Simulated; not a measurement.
**YbAs (Fm-3m): converging λ and the resistivity**

Aim: find which meshes, smearing and cutoff the coupling and resistivity of YbAs (Fm-3m) need.

Program: an electronic-structure code. Level of theory: DFT PBE, scalar-relativistic, plane waves, PAW. Results are calculated unless marked as measured.

Experimental background.

“Thermal Properties of Heavy Fermion Compound YbP” (2001, arxiv:cond-mat/0107085) quotes from earlier work for YbAs (earlier literature measurement): Sommerfeld coefficient γ (electronic specific heat coefficient) 270 mJ/(mol K²).

**1. Starting point**

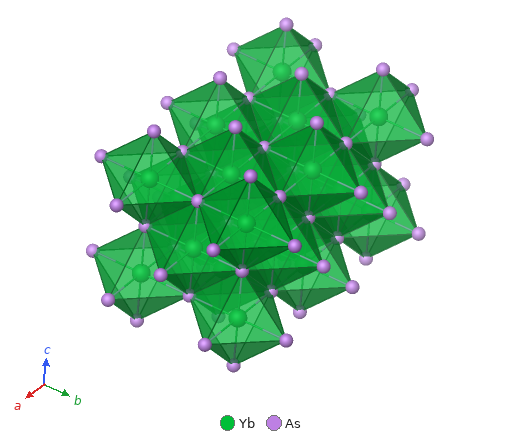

The cell as given, from a free direction (ytterbium green, arsenic purple). 2×1×1 cells are drawn. This picture shows the conventional cell, with its axes. Some periodic images of atoms are drawn too.

As a file:

```cif
data_structure
_symmetry_space_group_name_H-M 'P 1'
_symmetry_Int_Tables_number 1
_cell_length_a 4.0291
_cell_length_b 4.0291
_cell_length_c 4.0291
_cell_angle_alpha 60.000
_cell_angle_beta 60.000
_cell_angle_gamma 60.000
_cell_volume 46.25
loop_
_atom_site_label
_atom_site_type_symbol
_atom_site_fract_x
_atom_site_fract_y
_atom_site_fract_z
_atom_site_occupancy
Yb1 Yb 0.00000 0.00000 0.00000 1
As2 As 0.50000 0.50000 0.50000 1
```

**2. Relaxation**

The structure is brought to rest under this functional.

input.yaml

```yaml
crystal:
  lattice:
    - [0.0, 2.849, 2.849]
    - [2.849, 0.0, 2.849]
    - [2.849, 2.849, 0.0]
  atoms:
    - { symbol: Yb, position: [0.0, 0.0, 0.0] }
    - { symbol: As, position: [0.5, 0.5, 0.5] }
kpoints:
  mp_grid: { grid: [10, 10, 10] }
hamiltonian:
  xc: pbe
scf:
  occupations: { method: gaussian, width: 0.1 }
output:
  forces: true
  stress: true
  eigenvalues: true
relax:
  adjacent_minimum: "off"
  f_tol: 0.005
  max_steps: 80
  cell: { stress_tol: 0.05 }
```

Launch:

```bash
> dft run input.yaml --threads 4 --pin off --max-ram 10240MiB --backend cpu --events-out ev --progress --plain --runs-dir out
```

Numbers of over 12 decimals in the logs are rounded to 6 here.

What it wrote:

```text
[the first part of the log is left out]
  E_hartree    = 3455.341626
  E_xc         = -246.902714
  E_vxc        = -288.397666  (∫ρ·V_xc dr)
  E_paw        = -9178.445782  (= ΣΔE_a)
  E_vpaw       = 366.206490  (= ΣTr[D̂ρ^β])
  E_aug_tail   = 0.000012  (compensation charges beyond the density's cutoff)
  E_ewald      = -5527.518224
  E_smearing   = -0.017128  (= −TS)
  E_closure    = 0.000000  (closes the sum)
  Σ components = -18653.426597   (vs F -18653.426597, Δ=0.00e0)
--- Forces (eV/Å), atoms counted from 1 ---
  atom   1  Yb     0.00000000    -0.00000000    -0.00000000
  atom   2  As    -0.00000000     0.00000000    -0.00000000
  max |Σ_I F_I| component: 1.71e-30 eV/Å
--- Stress (GPa, compression-positive) ---
        0.017184      -0.000000      -0.000000
       -0.000000       0.017184      -0.000000
       -0.000000      -0.000000       0.017184
  P = ⅓ Tr σ = 0.0172 GPa (0.172 kbar)
--- Band table (eV; the first three rows and the last of 47) ---
  k-point 0: bands = ["-39.5758", "-22.5975", "-22.5975", "-22.5848", "-22.5848", "-22.5848", "-11.7541", "-11.7541", "-11.7541", "0.9083", "10.8145", "10.8145", "10.8145", "11.1477", "11.1742", "11.1742", "11.1742", "12.9379", "12.9379", "12.9379", "14.4352", "14.4352", "14.4352", "15.3421"]
  k-point 1: bands = ["-39.5755", "-22.5975", "-22.5975", "-22.5848", "-22.5848", "-22.5848", "-11.7694", "-11.7550", "-11.7550", "1.0198", "10.6836", "10.8037", "10.8037", "11.1496", "11.1676", "11.1676", "11.1744", "12.1014", "12.5077", "12.5077", "14.5992", "14.6633", "14.6633", "15.9542"]
  k-point 2: bands = ["-39.5745", "-22.5977", "-22.5977", "-22.5848", "-22.5846", "-22.5846", "-11.8090", "-11.7574", "-11.7574", "1.3314", "9.9708", "10.7612", "10.7612", "11.1517", "11.1520", "11.1520", "11.1750", "11.3611", "11.8385", "11.8385", "14.7178", "15.1600", "15.1600", "17.1970"]
  k-point 46: bands = ["-39.5708", "-22.5976", "-22.5969", "-22.5847", "-22.5841", "-22.5835", "-11.8538", "-11.8306", "-11.8071", "2.2142", "9.5437", "9.7790", "9.9523", "11.0978", "11.1101", "11.1226", "11.1298", "11.1492", "11.2100", "11.2706", "14.9354", "16.1529", "16.5792", "18.1876"]
--- Relaxed structure (4 steps of the walk, 4 accepted, 1 SCFs on fresh bases) ---
  F+E_penalty+E_count = -18653.42659735 eV   max|allowed force component| = 9.861e-31 eV/Å   (the final SCF, on the basis selected at the relaxed cell)
  cell:  # Å, volume = 48.9178 Å³
    - [0, 2.902768, 2.902768]
    - [2.902768, 0, 2.902768]
    - [2.902768, 2.902768, 0]
  atoms:
    - { symbol: Yb, position: [0, 0, 0] }
    - { symbol: As, position: [0.5, 0.5, 0.5] }
```

The job ended after 4.9 s (4 threads of Arm Neoverse V2, shared host; peak memory 0.4 GiB).

The steps of the relaxation:

```tsv
step	energy less that of the first step (eV)	largest force component (eV/Å)	pressure (GPa)	volume (Å³)
1	0.0000	0.0000	3.65	46.25
2	-0.0159	0.0000	-2.04	50.84
3	-0.0286	0.0000	-0.19	49.09
4	-0.0287	0.0000	0.01	48.92
5	-0.0291	0.0000	0.02	48.92
```

The log counts 1 steps on a newly chosen plane-wave basis, not all of them marked here; energy and pressure can jump at such steps.

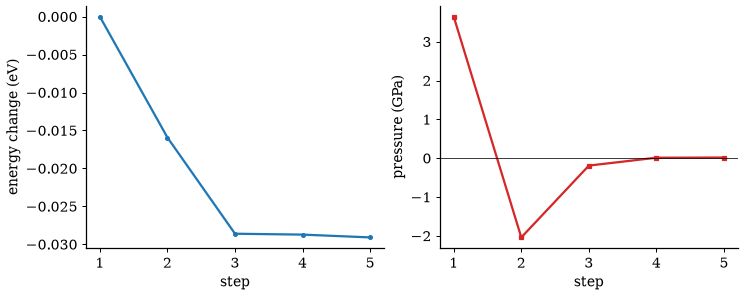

Energy and pressure along the relaxation.

```tsv
conventional cell, symmetrised	before	after	change
a (Å)	5.698	5.806	+1.9 %
b (Å)	5.698	5.806	+1.9 %
c (Å)	5.698	5.806	+1.9 %
volume (Å³/atom)	23.12	24.46	+5.8 %
```

The relaxed structure:

```xyz
2
Lattice="0.0000 2.9028 2.9028 2.9028 0.0000 2.9028 2.9028 2.9028 0.0000" Properties=species:S:1:pos:R:3 pbc="T T T"
Yb    0.0000    0.0000    0.0000
As    2.9028    2.9028    2.9028
```

Numbers from this step:

```yaml
pressure: 0.01718 GPa
volume_per_atom: 24.46 Å³
metallic_on_mesh: yes
gap_on_the_k_mesh: 0 eV
```

The largest force is now zero by symmetry and the largest stress component 0.017 GPa, small enough for phonons.

**3. Electron–phonon run: k mesh 10×10×10**

The k mesh carries the ground state and the response; it alone departs from the middle rung (q 2×2×2, k 6×6×6, scattering 12×12×12, Methfessel–Paxton 0.2 eV or Gaussian 0.15 eV for a magnet, default cutoff).

input.yaml

```yaml
crystal:
  lattice:
    - [0.0, 2.9027676133, 2.9027676133]
    - [2.9027676133, 0.0, 2.9027676133]
    - [2.9027676133, 2.9027676133, 0.0]
  atoms:
    - { symbol: Yb, position: [0.0, 0.0, 0.0] }
    - { symbol: As, position: [0.5, 0.5, 0.5] }
kpoints:
  mp_grid: { grid: [10, 10, 10] }
hamiltonian:
  xc: pbe
scf:
  occupations: { method: methfessel_paxton, width: 0.2 }
output:
  eigenvalues: true
phonons:
  method: dfpt
  qmesh: [2, 2, 2]
  temperatures: { t_max: 1000, t_step: 50 }
  qpath:
    path:
      - [[0.0, 0.0, 0.0], [0.5, 0.0, 0.5], [0.625, 0.25, 0.625]]
      - [[0.375, 0.375, 0.75], [0.0, 0.0, 0.0], [0.5, 0.5, 0.5], [0.5, 0.25, 0.75], [0.5, 0.0, 0.5]]
    npoints: 10
  electrical_resistivity:
    mesh: [12, 12, 12]
    temperatures: [20.0, 50.0, 80.0, 100.0, 150.0, 200.0, 273.0, 300.0, 400.0, 500.0, 600.0, 800.0]
  superconductivity: { mesh: [12, 12, 12], eliashberg_equations: false }
```

What it wrote:

```text
[...]
Crystal: 2 atoms, lattice volume = 48.918 Å³
Basis set: ecut = 420 eV, 941 PW (Γ), exchange–correlation on 60×60×60 points (8 copies of the dense FFT grid, shifted against one another)
Bands: 24, of which v1, the nominal top of the filled ones, is band 20 counted from 1 (19 counted from 0)
Symmetry: 48 space group operations
k-points: 47 of 1000
[...]
SCF iter   1: F=—  HF=-18654.160793 eV  |F-HF|=—  |Δ(HF+E_count)|=         —  Δρ=1.15e-1  dr2=6.94e0  ethr=3.10e-3  ⟨swp⟩=4.7  Hψ=4476  notcnv=0
[...]
SCF iter  17: F=-18653.387093 eV  HF=-18653.387093 eV  |F-HF|=3.64e-12  |Δ(HF+E_count)|=    0.00e0  S|Δr|=    0.00e0  Δρ=4.74e-8  dr2=8.74e-13  ethr=1.00e-12  ⟨swp⟩=6.5  Hψ=5900  notcnv=0
the search or the solves at the SCF's close seem to have found levels that the self-consistency loop had missed (the run counts 1). By its estimate they hold under 1e-12 electrons; where the run keeps them, the occupations were computed again with them
SCF 1 converged in 17 iterations: F = -18653.387093 eV  dr2 = 8.74e-13
[...]
phonons: the bands overlap, so this run is a metal and interpolates without the dipole-dipole term. If the crystal is really an insulator or semiconductor, its LO-TO splitting is missing
NSCF: frozen V_eff on 47 k-points
[...]
DFPT response loops at q = (0, 0, 0) (fractional): preconditioner auto → Kerker (q_TF=auto, 2.627 Å⁻¹) (partly filled bands, converged f_vac=0.000); β = 1.00, the filter's whole step (`scf.mixing.beta` (0.50) is not read by the response loops under this deck's `scf.mixing.preconditioner`; to damp them name `kerker` or `kerker_dos`, under which they read `scf.mixing.beta`, and type it under 1.00, their step now; both keys bind the ground state too); Broyden in place of MSR1
[...]
SCF iter   1: F=—  HF=-18654.160793 eV  |F-HF|=—  |Δ(HF+E_count)|=         —  Δρ=1.15e-1  dr2=6.94e0  ethr=3.10e-3  ⟨swp⟩=4.7  Hψ=4476  notcnv=0
[...]
SCF iter  17: F=-18653.387093 eV  HF=-18653.387093 eV  |F-HF|=0.00e0  |Δ(HF+E_count)|=    0.00e0  S|Δr|=    0.00e0  Δρ=4.73e-8  dr2=8.71e-13  ethr=1.00e-12  ⟨swp⟩=3.7  Hψ=3276  notcnv=0
SCF 2 converged in 17 iterations: F = -18653.387093 eV  dr2 = 8.71e-13
[...]
SCF converged after 17 iterations
Stability not checked: this state was not tested for a lower state beside it, because cold or Methfessel-Paxton smearing, or corrected tetrahedra, fill the levels in a way that the test cannot read (fill_not_monotonic; see scf.lower_state_search)
Free energy (F): -18653.387093 eV
[...]
Internal energy: -18653.490119 eV  (E = F + TS)
E sigma→0 (E₀):  -18653.412849 eV
Entropy (-TS):   0.103026 eV (51.513 meV/atom)
Fermi energy:    11.495036 eV
[...]
--- Band table (eV; the first three rows and the last of 47) ---
  k-point 0: bands = [... 16 lower, 11.2832, 12.9480, 12.9480, 12.9480, 14.4498, 14.4498, 14.4498, 15.3406]
  k-point 1: bands = [... 16 lower, 11.2834, 12.1328, 12.5245, 12.5245, 14.6114, 14.6782, 14.6782, 15.9701]
  k-point 2: bands = [... 16 lower, 11.2840, 11.4490, 11.8735, 11.8735, 14.7285, 15.1766, 15.1766, 17.2106]
  k-point 46: bands = [... 16 lower, 11.2376, 11.2539, 11.3254, 11.3725, 14.9456, 16.1676, 16.5955, 18.2118]
--- Phonons (Γ-DFPT): 2 representative perturbations + reference (Σ response iterations 8) ---
  ASR residual: 2.869e-5 → 0.000e0 eV/Å²; symmetrization residual: 1.679e-7 eV/Å²
  ASR residual per site (eV/Å²): 9.81e-6 2.87e-5
  Γ frequencies (cm⁻¹): 0.00 0.00 0.00 159.50 159.50 159.50
--- Phonons (arbitrary-q DFPT): 3 irreducible q on the 2×2×2 mesh ---
  q = [0.0000, 0.0000, 0.0000] (star 1, of the zone-centre solve; hermiticity 6.86e-8, symmetrization 2.87e-12): 0.00 0.00 0.00 159.50 159.50 159.50
  q = [0.0000, 0.0000, -0.5000] (star 4, 2 solved perturbations on 282 of 1000 k-point pairs; hermiticity 1.88e-13, symmetrization 2.91e-12): 89.95 89.95 111.11 133.20 133.20 144.70
  q = [0.0000, -0.5000, -0.5000] (star 3, 4 solved perturbations in 546 linear systems a pass and spin channel, the states on 171 of 1000 k-point pairs; hermiticity 3.85e-8, symmetrization 1.91e-12): 57.90 57.90 81.44 159.66 159.66 164.78
  sum rule: each row above includes the acoustic sum rule's correction from the zone centre's row sums; it moved no ω² by more than (0.32 cm⁻¹)²
  mesh force constants: q→R imaginary residual 4.19e-17; ASR residual 2.869e-5 → 0.000e0 eV/Å²; symmetrization residual 4.441e-15 eV/Å²
  interpolated dispersion: 62 rows × 6 modes
  density of states and harmonic sums: on the 18×18×18 q-mesh, interpolated from the force constants of a 2×2×2 supercell (no non-analytic term)
  largest difference from the sums on the solved wave vectors: F 9.53e-2 eV, S 1.28e-4 and C_V 3.23e-5 eV/K
  zero-point energy: 0.042033 eV/cell   skipped modes (ω ≤ 0): 3   left out of the sums: 8.57e-5 of the cell's modes: C_V's classical limit lies that fraction below 3 k_B per atom; for a crystal, a wire or a layer, F and S can be off by more, and a phonons.interpolated_qmesh denser along its periods is the remedy for the sampling
--- Electrical resistivity: potentials and phonons of a 2×2×2 supercell ---
  scattering by harmonic phonons alone, with no dipole-dipole term; scattering by other electrons, impurities, surfaces and spin disorder is left out, and so is spin–orbit coupling
  the resistivity is that of a variational response, whose dependence on the energy is improved iteratively
  at the Fermi level of each mesh (of a tensor a third of its trace):
           mesh   spin    states/(eV spin)  plasma energy (eV)         λ      λ_tr    ħω_log (meV)
       12×12×12                     1.7516              4.0186    0.1659    0.1919          12.637
          6×6×6                     1.5587              3.2189    0.1200    0.1591          12.805
          3×3×3                     0.8254              1.3247    0.0611    0.5962          12.735
  resistivity on the deck's mesh, µΩ·cm:
     T (K)       trace/3  mesh converged            xx            yy            zz    lowest order   relaxation time
     20.00     4.8840e-2              no     4.8840e-2     4.8840e-2     4.8840e-2       7.9191e-2         6.4046e-2
     50.00     8.4573e-1              no     8.4573e-1     8.4573e-1     8.4573e-1        1.0772e0         8.7881e-1
     80.00      2.3052e0              no      2.3052e0      2.3052e0      2.3052e0        2.6697e0          2.3172e0
    100.00      3.3364e0              no      3.3364e0      3.3364e0      3.3364e0        3.7702e0          3.3374e0
    150.00      5.8191e0              no      5.8191e0      5.8191e0      5.8191e0        6.4518e0          5.8030e0
    200.00      8.1896e0              no      8.1896e0      8.1896e0      8.1896e0        9.0509e0          8.1611e0
    273.00      1.1573e1              no      1.1573e1      1.1573e1      1.1573e1        1.2792e1          1.1526e1
    300.00      1.2818e1              no      1.2818e1      1.2818e1      1.2818e1        1.4176e1          1.2765e1
    400.00      1.7464e1              no      1.7464e1      1.7464e1      1.7464e1        1.9356e1          1.7380e1
    500.00      2.2237e1              no      2.2237e1      2.2237e1      2.2237e1        2.4687e1          2.2112e1
    600.00      2.7190e1              no      2.7190e1      2.7190e1      2.7190e1        3.0221e1          2.7006e1
    800.00      3.7772e1              no      3.7772e1      3.7772e1      3.7772e1        4.2046e1          3.7421e1
  mean free path at 20 K (of a tensor a third of its trace): 2425 nm by what each carries, 1916 by the Fermi surface alone
  Hall coefficient in a weak field at 20 K (a third of the trace): 2.677e-10 m³/C (how far it moves between the two finest meshes is not known); by each state's relaxation time: 2.719e-10 m³/C; by a constant relaxation time: 2.126e-10 m³/C
[...]
the resistivity times a path that all electrons share, by the Fermi surface of the deck's mesh alone (a third of the trace): 9.358e-16 Ω·m²
  not converged in the mesh (λ; λ_tr; the resistivity at 20 K by 10.02 %; the resistivity at 50 K by 17.79 %; the resistivity at 80 K by 20.64 %; the resistivity at 100 K by 21.23 %; the resistivity at 150 K by 21.75 %; the resistivity at 200 K by 21.90 %; the resistivity at 273 K by 21.91 %; the resistivity at 300 K by 21.88 %; the resistivity at 400 K by 21.67 %; the resistivity at 500 K by 21.48 %; the resistivity [...]
  vibrations of 8 cells: unjudged by the run; compare a larger repeat
  the changes of the potential over all sites missed a rigid shift's by 0.00 % (the site terms' by 0.05 %)
--- Superconductivity: potentials and phonons of a 2×2×2 supercell ---
  pairing by harmonic phonons, in the closed forms alone; spin fluctuations are left out, and so is spin–orbit coupling
           mesh         λ    ħω_log (meV)  μ* declared at (meV)
       12×12×12    0.1659          12.637               14.887
          6×6×6    0.1200          12.805               14.866
          3×3×3    0.0611          12.735               14.385
  λ by the species' shares of the modes' patterns: Yb 0.0761, As 0.0898
  transition temperature on the deck's mesh (K), isotropic and anisotropic, restricted to the Fermi surface (FSR) and over the full bandwidth (FBW), and the last with the density of states resolved in a narrower window:
        μ*   McMillan   Allen–Dynes      iso. FSR      iso. FBW    aniso. FSR    aniso. FBW  narrow window
      0.08      0.000         0.000             -             -             -             -              -
      0.10      0.000         0.000             -             -             -             -              -
      0.12      0.000         0.000             -             -             -             -              -
      0.13      0.000         0.000             -             -             -             -              -
      0.14      0.000         0.000             -             -             -             -              -
      0.16          -             -             -             -             -             -              -
      0.20          -             -             -             -             -             -              -
  not judged without the Eliashberg equations: between neighbouring meshes, the two finest first, λ moves by 27.62 % and 49.13 %
  vibrations of 8 cells: unjudged by the run; compare a larger repeat
[...]
```

It took 2.4 min on 4 threads; peak memory 2 GiB.

In the SCF lines HF is the Harris–Foulkes energy and dr2 the Hartree energy of the density residual, in eV; the loop may stop once dr2 is under the threshold and the program's other checks hold. Hψ counts applications of the Hamiltonian.

This step gave:

```
zero point energy                                                              : 0.04203 eV/cell
share of imaginary modes in the plain interpolation between solved wavevectors : 0
highest frequency, solved or plainly interpolated                              : 164.8 cm⁻¹
Debye temperature (second moment)                                              : 223 K
resistivity at 300 K                                                           : 12.82 μΩ cm
coupling constant λ                                                            : 0.1659
density of states at the Fermi level                                           : 1.752 states/eV a spin and cell
log mean phonon energy ħω_log                                                  : 12.64 meV
transport coupling constant λ_tr                                               : 0.1919, 0.1919, 0.1919 (xx, yy, zz)
Drude plasma energy                                                            : 4.019, 4.019, 4.019 eV (xx, yy, zz)
resistivity times mean free path                                               : 9.358, 9.358, 9.358 × 10⁻¹⁶ Ω m² (xx, yy, zz)
second-moment phonon energy ħω₂                                                : 14.89 meV
coupling λ by branch                                                           : 0.0311, 0.025, 0.0209, 0.0387, 0.0286, 0.0216 (branches by rank of frequency)
```

Solved on the 2×2×2 mesh alone; all other wavevectors are interpolated. The phonon branches at the labelled points (cm⁻¹):

```tsv
point	branch 1	branch 2	branch 3	branch 4	branch 5	branch 6
Γ	0	0	0	160	160	160
X	58	58	81	160	160	165
U	74	75	83	150	153	163
jump to K	74	75	83	150	153	163
Γ	0	0	0	160	160	160
L	90	90	111	133	133	145
W	70	70	97	138	162	162
X	58	58	81	160	160	165
```

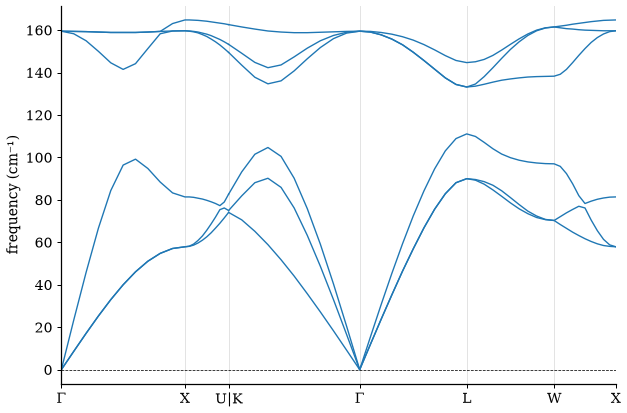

Phonon branches along the path.

The Eliashberg function α²F has structure finer than the step of the table below, so its rows give means over 2 meV, whole bins alone (the curve runs from 0.08 to 20.4 meV). Peaks (meV: height): α²F 12.1: 0.0789, 19.7: 0.554; α²F tr 12.1: 0.108, 17.3: 0.383, 19.7: 0.512.

Eliashberg function α²F against phonon energy; means over each step:

```tsv
phonon energy (meV)	α²F	α²F tr
2	0.00107	4.3e-4
4	0.00570	0.00494
6	0.0137	0.0125
8	0.0474	0.0462
10	0.0543	0.0655
12	0.0444	0.0605
14	0.00152	0.00267
16	0.0167	0.0240
18	0.231	0.305
```

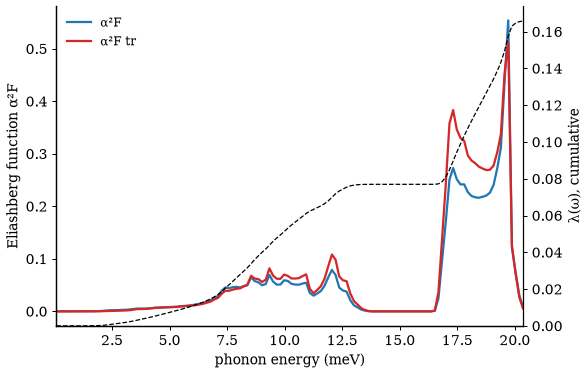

Eliashberg function α²F, plotted against phonon energy. The dashed line is the running λ.

Phonon-limited, linearised Boltzmann equation on a 12x12x12 mesh. Table of resistivity, along x by temperature:

```tsv
temperature (K)	resistivity, along x (μΩ cm)
20	0.0488
50	0.846
80	2.31
100	3.34
150	5.82
200	8.19
273	11.6
300	12.8
400	17.5
500	22.2
600	27.2
800	37.8
```

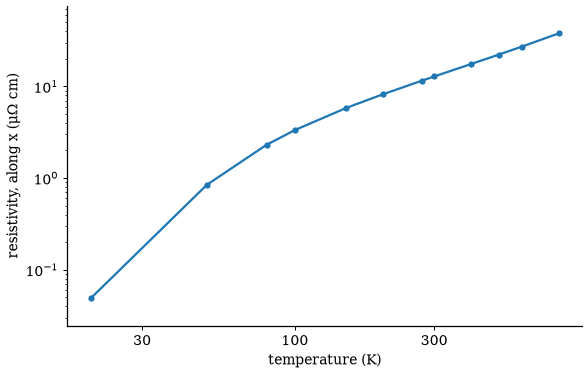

Resistivity, along x against temperature.

Resistivity, by row:

```tsv
T (K)	ρ_xx (μΩ cm)	ρ_yy	ρ_zz	ρ by Ziman's lowest order, mean	ρ by relaxation times, mean	within 2 % of the coarser mesh
20	0.04884	0.04884	0.04884	0.07919	0.06405	no
50	0.8457	0.8457	0.8457	1.077	0.8788	no
80	2.305	2.305	2.305	2.67	2.317	no
100	3.336	3.336	3.336	3.77	3.337	no
150	5.819	5.819	5.819	6.452	5.803	no
200	8.19	8.19	8.19	9.051	8.161	no
273	11.57	11.57	11.57	12.79	11.53	no
300	12.82	12.82	12.82	14.18	12.76	no
400	17.46	17.46	17.46	19.36	17.38	no
500	22.24	22.24	22.24	24.69	22.11	no
600	27.19	27.19	27.19	30.22	27.01	no
800	37.77	37.77	37.77	42.05	37.42	no
```

[end of part 1 of 7]

[Logs are printed without paths, hosts, clocks, repeated set-up lines and the standing remarks that a program may print on its own settings, such as how far it seeks lower states.]

[Hosts, paths, dates, database ids (printed as entryN), source tags and the programs' standing remarks are cut or masked in the printed files.]
